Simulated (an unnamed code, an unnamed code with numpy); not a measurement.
## CdSe: gap against imposed strain, fitted and tested on a withheld row

System: CdSe, 1 Cd and 1 Se in the cell. From the study “CdSe under biaxial strain, [001] free”.

Method: DFT r2SCAN, scalar-relativistic, plane waves, PAW; PAW set soft_1 (unnamed code). Settings shared by all rows: cutoff 500 eV, 6×6×6 k-mesh. Under compression the gap changes by -17 meV for each per cent of compression (line through 5 points, worst residual 1 meV). Under tension the gap changes by -60 meV for each per cent of tension (line through 5 points, worst residual 1 meV). The strain splits the valence top: the next level lies 80 meV below it at -1 % and 73 meV below it at +1 %. Without spin–orbit coupling, spacings that are not well above its splitting, and the hole masses, are not those of the real crystal. Semilocal functionals usually give gaps that are too small, and light masses that are too light along with them. Spin–orbit coupling is left out, which can shift and split bands of the heavier elements.

In-plane strain imposed, axis [001] free.

Results; the value marked ? is withheld:

| imposed strain | gap (eV) |
| --- | --- |
| -0.02 | 0.9990 |
| -0.015 | 1.0074 |
| -0.01 | 1.0166 |
| -0.005 | 1.0246 |
| 0 | 1.0317 |
| 0.005 | ? |
| 0.01 | 0.9699 |
| 0.015 | 0.9406 |
| 0.02 | 0.9120 |

What gap should the row at imposed strain = 0.005 hold? Fit a suitable law to the other rows.

**Law.** Strain of this kind splits degenerate edges, and another branch bounds the gap on each side of zero, so two straight lines meet in a kink at x = 0, where x is the imposed strain. In symbols, E_g = c0 + c1 min(x, 0) + c2 max(x, 0), with gap in eV.

**Fit.** Least squares on 8 rows gives c0 = 1.03186, c1 = 1.61742 and c2 = -6.04933.

| imposed strain | computed | fit | computed − fit |
| --- | --- | --- | --- |
| -0.02 | 0.9990 | 0.99951 | -0.00051 |
| -0.015 | 1.0074 | 1.00760 | -0.00020 |
| -0.01 | 1.0166 | 1.01569 | 0.00091 |
| -0.005 | 1.0246 | 1.02377 | 0.00083 |
| 0 | 1.0317 | 1.03186 | -0.00016 |
| 0.01 | 0.9699 | 0.97137 | -0.00147 |
| 0.015 | 0.9406 | 0.94112 | -0.00052 |
| 0.02 | 0.9120 | 0.91087 | 0.00113 |

The gap moves by -16.2 meV for each per cent of compression and by -60.5 meV for each per cent of tension.

**Prediction.** At imposed strain = 0.005 the law predicts 1.00161 eV. The computed value is 1.0003 eV, 0.00131 below the prediction (0.1 % of it). The row lies between fitted rows, so this is an interpolation. The miss is 1.6 times the rms residual of the fit, 0.00083.

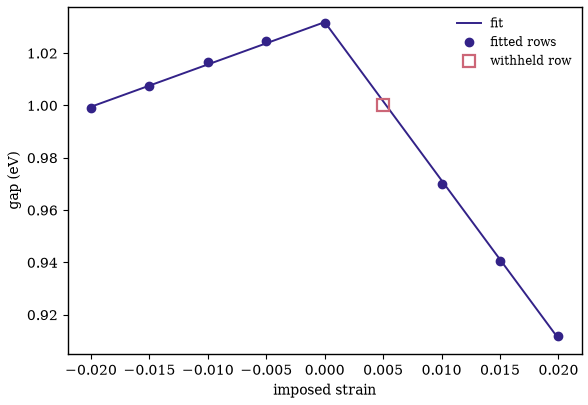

The rows, the fitted law and the withheld row.

Measured cost of this study's runs, whether or not they are used above (unnamed code, r2SCAN, CdSe, 2 atoms, k-mesh 6×6×6, cutoff 500 eV), all on 4 threads of Arm Neoverse V2, shared host:

| run | dense mesh | runs | wall time |
| --- | --- | --- | --- |
| SCF | – | 15 | 1.6 to 3 s each |
| cell relaxation | – | 2 | 3.1 to 5.3 s each |
| SCF, dense-mesh levels and bands, from a saved state | 12×12×12 | 9 | 5.1 to 10 s each |
| SCF and states at listed k-points, from a saved state | – | 9 | 5.1 to 5.9 s each |

Each time is that of one step. Some steps read the files of earlier runs, which need not all be listed here.

[Hosts, paths, dates, database ids (printed as entryN), source tags and the programs' standing remarks are cut or masked in the printed files.]
